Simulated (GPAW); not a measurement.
N on a P site in GeP3, N K edge of atom 5, with 2 P at 1.77 Å and 1 Ge at 2.21 Å (distorted pyramidal; the defect atom itself). Method: GPAW, PBE, excited-electron core hole (neutral cell), 16-atom cell with 7.0 Å between holes, 4×4×4 k points, dipole transitions, Gaussian full width 0.9 eV up to 4 eV, rising linearly to 3.5 eV at 25 eV.

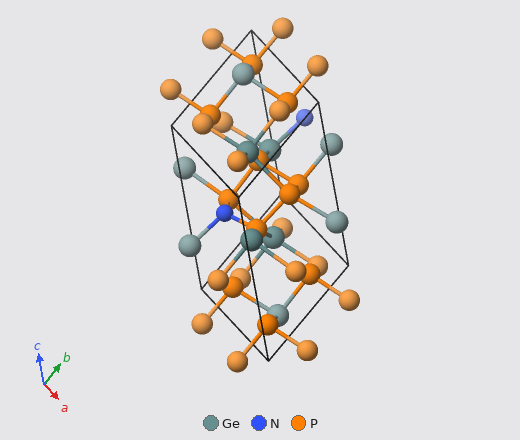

The structure (germanium teal, nitrogen blue, phosphorus orange). Some periodic images of atoms are drawn too.

```xyz
16
Lattice="-7.0500 0.0000 0.0000 3.5250 -6.1055 0.0000 3.5250 -2.0352 6.6213" Properties=species:S:1:pos:R:3 pbc="T T T"
Ge    0.0000   -4.0720    0.7315
Ge   -3.5250   -2.0232    4.0266
Ge    3.5250   -6.2108    2.6088
Ge    0.0000   -4.1464    5.9460
N     0.0000   -2.1872    3.3636
P    -3.5250   -4.1949    0.6108
P    -1.6548   -4.9838    3.8904
P    -1.6853   -0.9883    0.5834
P     1.6548   -4.9838    3.8904
P    -5.3647   -0.9883    0.5834
P     1.6725   -7.1838    6.1090
P     1.4632   -3.0014    2.7966
P     3.5250   -3.9818    6.1027
P     0.0000   -5.9950    2.8232
P     5.3775   -7.1838    6.1090
P    -1.4632   -3.0014    2.7966
```

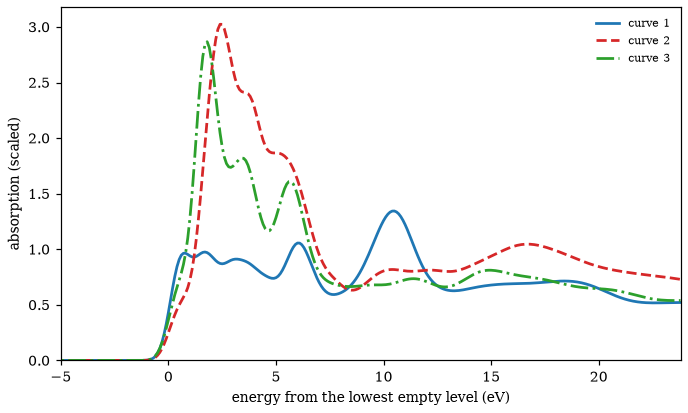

Energy from the lowest empty level; a common scale on which the isotropic spectrum has a mean of 1 over the first 20 eV.

The curves are for the electric vector along different Cartesian axes of the cell as given, for this one atom. Which is which?

Curve 1: along z, main maxima 0.7 eV (0.96), 1.7 eV (0.98), 6.0 eV (1.06) and 10.5 eV (1.34). Curve 2: along x, main maxima 2.4 eV (3.02) and 16.7 eV (1.05). Curve 3: along y, main maxima 1.8 eV (2.87), 3.4 eV (1.82) and 5.7 eV (1.61). A K edge sees empty p states on the absorber. Each direction probes the empty orbitals that point along it. The cell shows no gap over 0.35 eV; the host's own band filling, the defect's levels or the functional may be the cause. In so small a cell the defects form an ordered array, and no site is far from one.

Wall times of the underlying runs (GPAW, PBE, Ge4P11N, 16 atoms, k-mesh 3×3×3, cutoff 450 eV), all on 4 MPI ranks of Arm Neoverse V2, shared host:

| run | spectrum's k-mesh | empty bands | core hole | wall time |
| --- | --- | --- | --- | --- |
| SCF | – | – | – | 39 s |
| core-level spectrum | 4×4×4 | 134 | XCH | 4.1 min |

[Banner, clock and machine lines of the logs are left out without a mark of their own.]

[Logs are printed without paths, hosts, clocks, repeated set-up lines and the standing remarks that a program may print on its own settings, such as how far it seeks lower states.]

[Hosts, paths, dates, database ids (printed as entryN), source tags and the programs' standing remarks are cut or masked in the printed files.]

[Lists of maxima count a maximum above −3 eV only where it reaches 4 % of the highest in the window and stands out from its surroundings by 2 % of it (1.5 % where it reaches 55 %); shoulders and weaker maxima are passed over, and of the rest the first, up to two pre-edge ones and the few strongest are named.]
